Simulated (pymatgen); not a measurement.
# AgB₂: powder lines when the lattice is scaled

AgB₂ in the hexagonal space group P6/mmm; a = 3.000 Å and c = 3.240 Å. Kinematic patterns for Cu Kα₁ radiation (1.5406 Å), computed for this cell and for copies with all axes scaled by +0.5 % and +1.0 %.

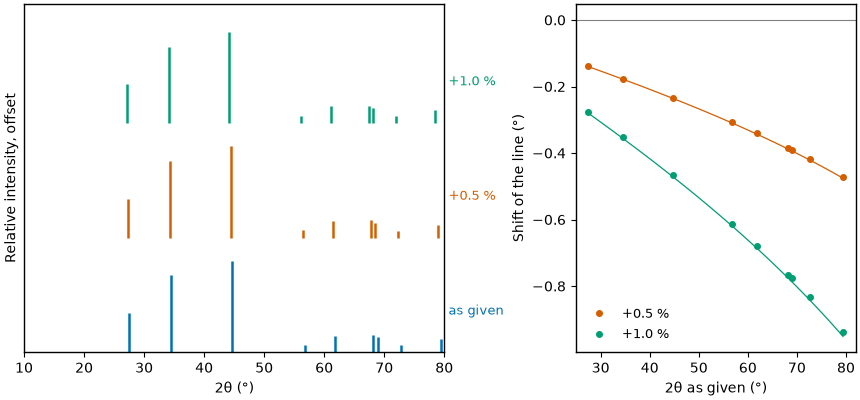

When every axis grows by 1.0 %, (001) at 27.51° moves by −0.28° and (201) at 79.41° by −0.94°. Differentiating Bragg's law gives Δ(2θ) = −2 tan θ · Δd/d (the curves on the right), so the same strain shifts lines at high angles most. That's why lattice constants are best taken from them.

What the underlying runs cost (pymatgen, X-ray powder pattern, AgB2): 2 runs, 1.4 s each, on 1 thread of Arm Neoverse V1, shared host.
